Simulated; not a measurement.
# Al interstitial in CsAlF₄: how the atoms around it move

An Al interstitial in CsAlF₄, a crystal with space group P6̄2m: charge state +2, in a supercell of 55 atoms whose total spin moment was set to 1 μB. The atoms were relaxed with PBEsol.

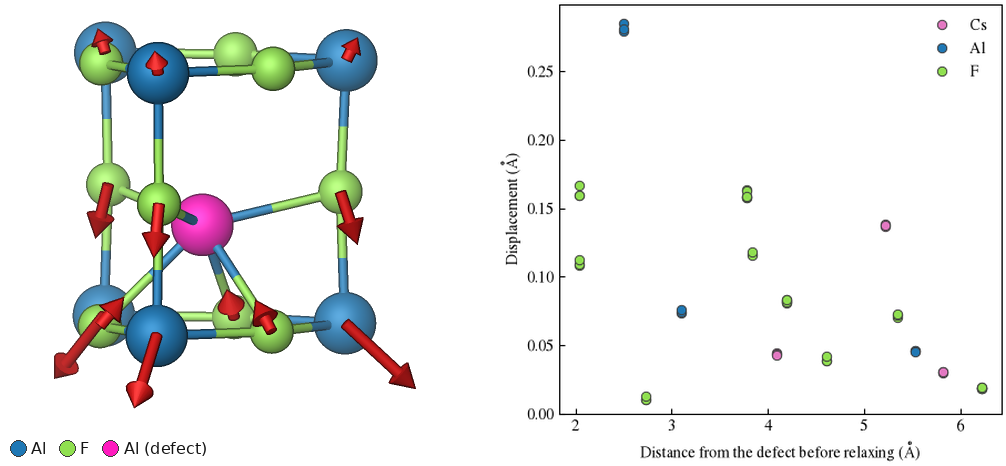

Left: the surroundings of the defect before relaxing, with arrows 5 times as long as the displacements. Right: how far each other atom moves.

The nearest neighbours of the Al atom are six F. Their distance from it shrinks from 2.04 to 2.01 Å on average. They don't all do so alike: afterwards they lie between 1.96 and 2.06 Å away. Most of their motion is sideways. The largest displacement of another atom is 0.28 Å; beyond 4.7 Å, half the shortest distance between a defect and its periodic image, no atom moves by more than 0.14 Å.

The run (relaxation of atoms, PBEsol, spin-polarised, Cs9Al10F36, 55 atoms, charge +2, k-mesh 1×1×1, cutoff 420 eV) took 2.6 min on 4 threads of Arm Neoverse V1, shared host.
